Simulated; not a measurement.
Consider Ir₃Cl (slab).

Input

```
crystal:
  lattice:
    - [2.7367600872, 0.0, 0.0]
    - [0.0, 2.7367600872, 0.0]
    - [0.0, 0.0, 19.1883373425]
  atoms:
    - { symbol: Ir, position: [0.5, 0.5, 0.2084599582] }
    - { symbol: Ir, position: [0.0, 0.0, 0.3045662601] }
    - { symbol: Ir, position: [0.5, 0.5, 0.4006776202] }
    - { symbol: Cl, position: [0.8333333333, 1.0, 0.497187338] }
basis:
  ecutwfc: 420
kpoints:
  mp_grid: { grid: [10, 10, 1] }
hamiltonian:
  xc: pbe
  pseudopotentials: { kind: paw, paw: { folder: soft_1 } }
scf:
  occupations: { method: gaussian, width: 0.1 }
output:
  forces: true
  eigenvalues: true
  write_density: true
  write_potential: true
  elf: true
  volumetric_format: npy
relax:
  adjacent_minimum: "off"
  f_tol: 0.025
  max_steps: 16
  constraints: [{ sites: [0, 1, 2] }, { sites: [3], fix: xy }]
efield:
  axis: 3
  dipole_correction: true
  ramp_width: 0.04
```

Launched as:

```sh
dft run input.yaml --threads 1 --pin off --max-ram 3072MiB --backend cpu --events-out ev --progress --plain --runs-dir out
```

The fields are those of the run's last geometry, not of the input's.

A point of a scan over the structure, not its minimum; not relaxed (largest force 0.5 eV/Å); computed without spin polarisation; PAW files of the earlier set (soft_1).

Theory: DFT PBE, scalar-relativistic, plane waves, PAW.

Q: What can the converged valence pseudo-density and electron localisation function tell about the bonding?

A: Ir–Cl (2.58 Å): ρ is about 0.42 e/Å³ halfway; the ELF peaks at about 0.80 in the valence shell of Cl, 0.8 Å from its nucleus, and drops to about 0.20 between the two atoms.

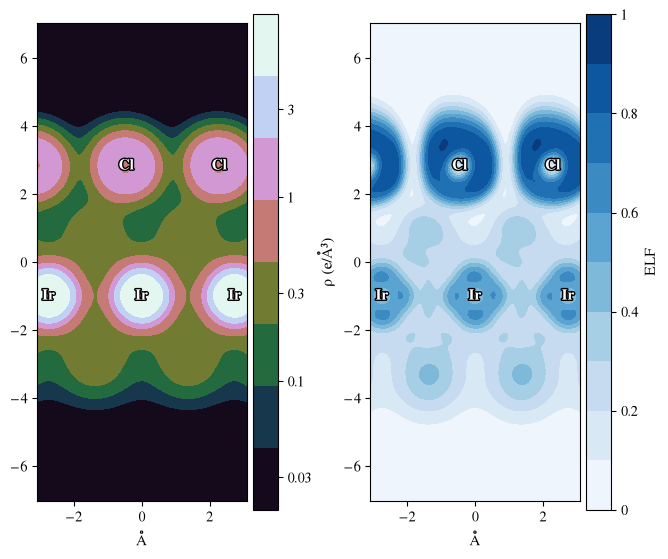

Computed valence pseudo-density and electron localisation function on the (010) plane of the calculation cell, a cut from vacuum to vacuum, in this order. 

Core electrons are frozen (PAW), and the valence fields are smoothed inside the atomic spheres.

Timing: a run of the PBE relaxation behind this (4 atoms in its input) needed 34 s (wall time) on one thread of Intel Xeon 6975P-C (Granite Rapids), with a peak memory of 0.49 GiB. The host was shared with other jobs. The program was a development build.
